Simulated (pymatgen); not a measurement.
# X-ray and neutron powder patterns of Ti₂FeS₄

Heideite (Ti₂FeS₄) (space group C2/m, No. 12), with a = 13.340 Å, b = 3.437 Å, c = 5.953 Å and β = 116.4°. The two patterns below are simulations from the same structure, for X-rays of 0.7293 Å and neutrons of 1.909 Å (without magnetic scattering). The axis d doesn’t depend on the wavelength, so lines of the same planes stand at the same place.

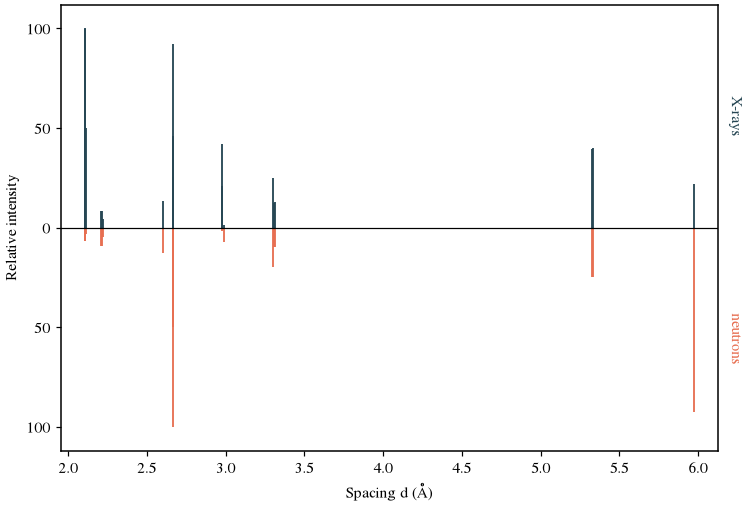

In the range that both cover, (311) (d = 2.109 Å) is the strongest line with X-rays and (311̄) (d = 2.663 Å) with neutrons. (311̄) goes from 25 % with X-rays to 100 % with neutrons. (311) goes from 100 % with X-rays to 7 % with neutrons. X-rays scatter from electrons, so Fe with 26 of them outweighs S with 16, and the atoms' scattering falls off towards small d. Neutrons scatter from nuclei, without such a fall-off, and with scattering lengths that have nothing to do with the number of electrons: 9.4 fm for Fe, −3.4 fm for Ti and 2.8 fm for S. The negative sign of Ti means a phase opposite to that of the other nuclei. Both patterns are scaled to their strongest line in the range shown; lines under about 1 % are missing.

What the underlying runs cost (pymatgen, Ti2FeS4), all on 1 thread of Arm Neoverse V1, shared host:

| run | wall time |
| --- | --- |
| X-ray powder pattern | 1.4 s |
| neutron powder pattern | 1.4 s |
